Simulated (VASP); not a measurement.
# Which magnetic order does MnSb take?, part 3 of 3

Wanted: the lowest of several collinear orders of MnSb. The start is a cell from a database of measured crystal structures.

VASP 6.6.1, plane waves and PAW; the level of theory is named at each step.

Still holding for the runs below: The k-mesh is coarse for a metal.

So far, largest spin moment in the PAW sphere (μB): step 2 (relax in the ferromagnetic state, PBE) 3.29; step 4 (magnetic order, start order AFM 1, signs ++--, PBE, from moments of both signs) 3.18; step 5 (magnetic order, start order AFM 2, signs +-+-, PBE, from moments of both signs) 3.10. The relaxed cell has a = 4.104, c = 5.632 Å (conventional setting).

The database entry behind the starting cell differs from later determinations by our own check (a about 0.5 % long), so it need not match the best structure at ambient conditions.

### Step 6. Magnetic order, start order ferri 3, signs +++-

Level of this step: PBE, spin-polarised, from moments of both signs; plane waves and PAW (Sb, Mn) (VASP).

The input, INCAR:

```
SYSTEM = MnSb
PREC = Accurate
ENCUT = 350
EDIFF = 1E-06
NELM = 150
ISMEAR = 0
SIGMA = 0.05
LREAL = .FALSE.
ALGO = Normal
GGA = PE
NBANDS = 38
ISPIN = 2
MAGMOM = 0 0 0 0 4 4 4 -4
LASPH = .TRUE.
LMAXMIX = 4
LORBIT = 11
LWAVE = .FALSE.
LCHARG = .FALSE.
AMIX = 0.2
BMIX = 1E-04
AMIX_MAG = 0.8
BMIX_MAG = 1E-04
```

The input, POSCAR:

```
MnSb
1.0
    4.1036164698      0.0000000000      0.0000000000
   -2.0518082349      3.5538361103      0.0000000000
    0.0000000000      0.0000000000     11.2632885427
Sb Mn
4 4
Direct
    0.6666666667      0.3333333333      0.3750000000
    0.6666666667      0.3333333333      0.8750000000
    0.3333333333      0.6666666667      0.1250000000
    0.3333333333      0.6666666667      0.6250000000
    0.0000000000      0.0000000000      0.2500000000
    0.0000000000      0.0000000000      0.7500000000
    0.0000000000      0.0000000000      0.0000000000
    0.0000000000      0.0000000000      0.5000000000
```

The input, KPOINTS:

```
Automatic mesh
0
Gamma
5 5 2
0 0 0
```

PAW data sets: Sb and Mn (PBE family, release 64).

Launch:

```
> mpirun -np 1 vasp_std
```

The log of the run:

```text
[... set-up lines as in an earlier step ...]
 entering main loop
       N       E                     dE             d eps       ncg     rms          rms(c)
DAV:   1     0.300421319898E+03    0.30042E+03   -0.13314E+04  1520   0.862E+02
DAV:   2    -0.286978601297E+02   -0.32912E+03   -0.30992E+03  1520   0.283E+02
DAV:   3    -0.552997832857E+02   -0.26602E+02   -0.24597E+02  2256   0.894E+01
DAV:   4    -0.564437904964E+02   -0.11440E+01   -0.11280E+01  2272   0.224E+01
[...]
DAV:  19    -0.524952568790E+02    0.33559E-05   -0.78750E-06  1946   0.246E-02    0.140E-02
DAV:  20    -0.524952553795E+02    0.14995E-05   -0.20290E-06  1104   0.179E-02    0.651E-03
DAV:  21    -0.524952551142E+02    0.26530E-06   -0.96402E-07  1000   0.783E-03
   1 F= -.52495255E+02 E0= -.52490350E+02  d E =-.980937E-02  mag=     6.5988
```

It took 95 s on 1 MPI rank of AMD EPYC 9R45, shared host; peak memory 0.25 GiB.

OUTCAR, selected parts (step 6):

```text
  Total       -1.8480856     -1.8480856     -1.0142946      0.0000000      0.0000000      0.0000000
  in kB      -18.0261632    -18.0261632     -9.8933944      0.0000000      0.0000000      0.0000000
  external PRESSURE =     -15.3152403 kB  Pullay stress =       0.0000000 kB

 POSITION                                       TOTAL-FORCE (eV/Angst)
 -----------------------------------------------------------------------------------
      2.05181      1.18461      4.22373         0.000000      0.000000      0.016693
      2.05181      1.18461      9.85538         0.000000      0.000000      0.049657
     -0.00000      2.36922      1.40791         0.000000      0.000000     -0.049657
     -0.00000      2.36922      7.03956        -0.000000     -0.000000     -0.016693
      0.00000      0.00000      2.81582        -0.000000     -0.000000      0.047686
      0.00000      0.00000      8.44747        -0.000000      0.000000     -0.047686
      0.00000      0.00000      0.00000        -0.000000      0.000000      0.000000
      0.00000      0.00000      5.63164        -0.000000      0.000000      0.000000
 -----------------------------------------------------------------------------------
    total drift:                               -0.000000      0.000000      0.000000

  FREE ENERGIE OF THE ION-ELECTRON SYSTEM (eV)
  ---------------------------------------------------
  free  energy   TOTEN  =       -52.4952551142 eV

  energy  without entropy=      -52.4854457395  energy(sigma->0) =      -52.49035043

 magnetization (x)
# of ion       s       p       d       tot
------------------------------------------
    1        0.000  -0.004   0.000  -0.003
    2        0.009  -0.126   0.006  -0.112
    3        0.009  -0.126   0.006  -0.112
    4        0.000  -0.004   0.000  -0.003
    5        0.038   0.034   3.153   3.224
    6        0.038   0.034   3.153   3.224
    7        0.039   0.029   3.144   3.212
    8       -0.041  -0.042  -2.972  -3.055
--------------------------------------------------
tot          0.092  -0.206   6.489   6.375

[... 2 parts as in an earlier step ...]

[... 1 further part left out ...]
[key lines of the parts left out:]
E-fermi :   7.2488
```

The largest moment at the end is 3.22 μB, and the moments of the cell sum to 6.60 μB.

### Step 7. Side by side

Times are for 1 MPI rank of AMD EPYC 9R45, shared host. The series side by side:

```
no.  start order  energy at zero smearing less the lowest (eV)  moment of the cell, from the last line of the log (μB)  time  memory (GiB)
  1           fm                                             0                                                   13.11  77 s          0.25
  2        afm 1                                        0.4023                                                       0  81 s          0.25
  3        afm 2                                        0.1314                                                       0  80 s          0.25
  4      ferri 3                                        0.2126                                                     6.6  95 s          0.25
```

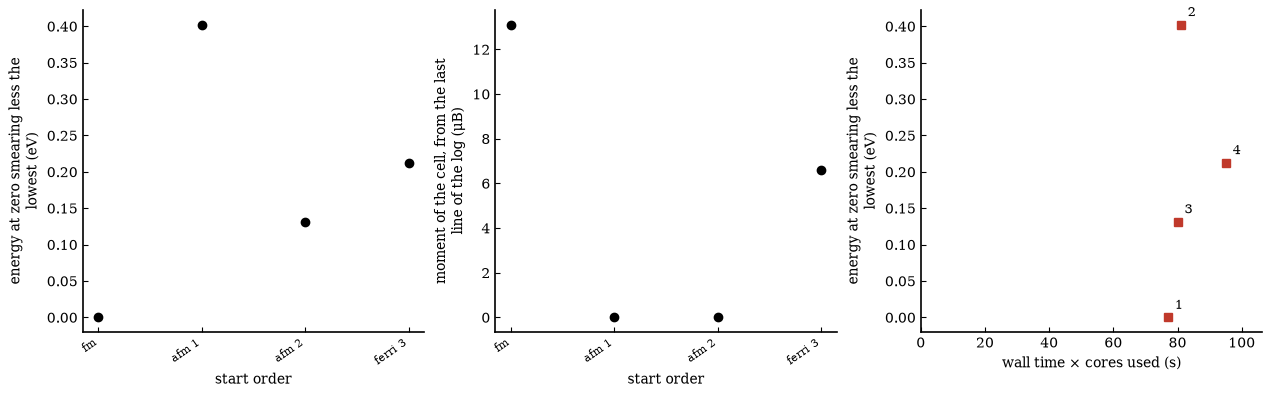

The series as plots; the last panel sets the first result against cost, with the runs numbered as in the table.

### Step 8. No spin polarisation

This step: PBE, no spin polarisation; plane waves and PAW (Sb, Mn) (VASP 6.6.1).

A run without spin shows what magnetism as such gains.

Changes to INCAR since step 6:

```diff
@@ -10,7 +10,4 @@
 GGA = PE
-NBANDS = 38
-ISPIN = 2
-MAGMOM = 0 0 0 0 4 4 4 -4
+NBANDS = 32
 LASPH = .TRUE.
-LMAXMIX = 4
 LORBIT = 11
```

POSCAR is that of step 6.

KPOINTS is that of step 6.

Launch:

```
> mpirun -np 1 vasp_std
```

The log of the run:

```text
[... set-up lines as in an earlier step ...]
 entering main loop
       N       E                     dE             d eps       ncg     rms          rms(c)
DAV:   1     0.303561438929E+03    0.30356E+03   -0.13266E+04   640   0.102E+03
DAV:   2    -0.209606679332E+02   -0.32452E+03   -0.30977E+03   640   0.341E+02
DAV:   3    -0.528036963935E+02   -0.31843E+02   -0.28905E+02  1064   0.104E+02
DAV:   4    -0.545886937433E+02   -0.17850E+01   -0.16589E+01  1048   0.299E+01
DAV:   5    -0.546468024346E+02   -0.58109E-01   -0.57336E-01  1040   0.530E+00    0.214E+01
DAV:   6    -0.517111027866E+02    0.29357E+01   -0.68494E+01  1008   0.760E+01    0.122E+01
DAV:   7    -0.496493838851E+02    0.20617E+01   -0.13881E+01  1016   0.388E+01    0.720E+00
DAV:   8    -0.494675762367E+02    0.18181E+00   -0.65357E-01   896   0.622E+00    0.379E+00
DAV:   9    -0.493753383292E+02    0.92238E-01   -0.49164E-01   968   0.736E+00    0.964E-01
DAV:  10    -0.493762500040E+02   -0.91167E-03   -0.17160E-02   984   0.777E-01    0.677E-01
DAV:  11    -0.493738511492E+02    0.23989E-02   -0.12131E-02   816   0.118E+00    0.274E-01
DAV:  12    -0.493738196116E+02    0.31538E-04   -0.46749E-04   968   0.187E-01    0.238E-01
DAV:  13    -0.493736698325E+02    0.14978E-03   -0.42727E-04  1072   0.156E-01    0.100E-01
DAV:  14    -0.493736633140E+02    0.65185E-05   -0.43550E-05  1040   0.404E-02    0.222E-02
DAV:  15    -0.493736592453E+02    0.40687E-05   -0.32101E-06   624   0.242E-02    0.136E-02
DAV:  16    -0.493736587949E+02    0.45039E-06   -0.23128E-06   528   0.161E-02
   1 F= -.49373659E+02 E0= -.49363248E+02  d E =-.208215E-01
```

Wall time 33 s (1 MPI rank); peak memory 0.2 GiB.

OUTCAR, selected parts (step 8):

```text
   k-points           NKPTS =     10   k-points in BZ     NKDIM =     10   number of bands    NBANDS=     32

   NELECT =      48.0000    total number of electrons

 E-fermi :   6.7768

 k-point     1 :       0.0000    0.0000    0.0000
  band No.  band energies     occupation
    ...
     18       6.2357      2.00000
     19       6.2357      2.00000
     20       6.2357      2.00000
     21       6.2915      2.00000
     22       6.2915      2.00000
     23       7.0029      0.00000
     24       7.0029      0.00000
     25       7.2823      0.00000
     26       7.2823      0.00000
     27       7.7788      0.00000
    ...

  Total      -11.3632777    -11.3632777    -20.5636651      0.0000000      0.0000000      0.0000000
  in kB     -110.8370181   -110.8370181   -200.5772788      0.0000000      0.0000000      0.0000000
  external PRESSURE =    -140.7504384 kB  Pullay stress =       0.0000000 kB

 POSITION                                       TOTAL-FORCE (eV/Angst)
 -----------------------------------------------------------------------------------
      2.05181      1.18461      4.22373         0.000000     -0.000000      0.000000
      2.05181      1.18461      9.85538         0.000000      0.000000      0.000000
     -0.00000      2.36922      1.40791        -0.000000      0.000000      0.000000
     -0.00000      2.36922      7.03956        -0.000000      0.000000      0.000000
      0.00000      0.00000      2.81582        -0.000000     -0.000000      0.000000
      0.00000      0.00000      8.44747        -0.000000     -0.000000      0.000000
      0.00000      0.00000      0.00000        -0.000000     -0.000000     -0.000000
      0.00000      0.00000      5.63164        -0.000000     -0.000000     -0.000000
 -----------------------------------------------------------------------------------
    total drift:                               -0.000000      0.000000      0.000000

  FREE ENERGIE OF THE ION-ELECTRON SYSTEM (eV)
  ---------------------------------------------------
  free  energy   TOTEN  =       -49.3736587949 eV

  energy  without entropy=      -49.3528372807  energy(sigma->0) =      -49.36324804

[... 8 parts as in an earlier step ...]

[... 8 further parts left out ...]
```

This run has no spin polarisation, although Mn can carry a moment.

This step gave:

| Property | Result |
| --- | --- |
| electronic steps | 16 |
| free energy (TOTEN) | -49.37 eV |
| energy at zero smearing | -49.36 eV |
| Fermi energy | 6.777 eV |

Energy at zero smearing: -49.36325 eV.

### Step 9. Summary

This step: collinear magnetic orders, PBE; plane waves and PAW (VASP 6.6.1).

Derived from the runs above.

This step gave:

* mean moment in the lowest run: 3.295 μB
* nearest-neighbour exchange: 50.29 meV

Orders, by row:

```
  order  signs  energy above the lowest (meV/magnetic atom)  total moment (μB)  mean moment on carriers (μB)  gap on the mesh (eV)  signs at the end, of the atoms given a moment
     fm   ++++                                            0              13.11                         3.295                     0                                           ++++
  afm 1   ++--                                        100.6                  0                         3.182                     0                                           ++--
  afm 2   +-+-                                        32.84                  0                         3.097                     0                                           +-+-
ferri 3   +++-                                        53.15              6.599                         3.179                     0                                           +++-
     nm                                               834.9                  0                             0                     0                                              -
```

E = E0 - sum over pairs, each once, of J e_i.e_j with unit vectors; J > 0 favours parallel moments; fitted to the orders that kept their signs. Exchange, by row:

```
 pair  distance in the start cell (Å)  J (meV)
Mn-Mn                            2.89    50.29
```

### Step 10. Results

```json
{
 "mean moment in the lowest run": "3.29 μB",
 "nearest-neighbour exchange": "50.3 meV"
}
```

In words: The lowest run started as fm and holds 3.29 μB on average over the atoms that were given a moment; the next state, from afm 2, lies 32.8 meV a magnetic atom higher. It ends with the signs ++++ and a net moment of 13.11 μB a cell: all moments parallel. The cell was not relaxed for each state; their pressures run from -2.7 to -0.1 GPa, which can move the order. The fit leaves 8.05 meV a magnetic atom unexplained; farther shells are lumped into these constants. On this k mesh the moments and energy differences of a metal are not converged, and no denser mesh was tried, so the order found is tentative. Only these collinear orders were tried, and their comparison leaves spin-orbit coupling out.

[Lines on the potential files, build, host, timing and source positions are cut from VASP's logs without a mark.]

[Logs are printed without paths, hosts, clocks, repeated set-up lines and the standing remarks that a program may print on its own settings, such as how far it seeks lower states.]

[Hosts, paths, dates, database ids (printed as entryN), source tags and the programs' standing remarks are cut or masked in the printed files.]

[Runs that stopped without an error message from VASP are left out.]

[In band tables of VASP the shares of atoms and orbitals are scaled to a sum of 1 inside the atoms' spheres.]
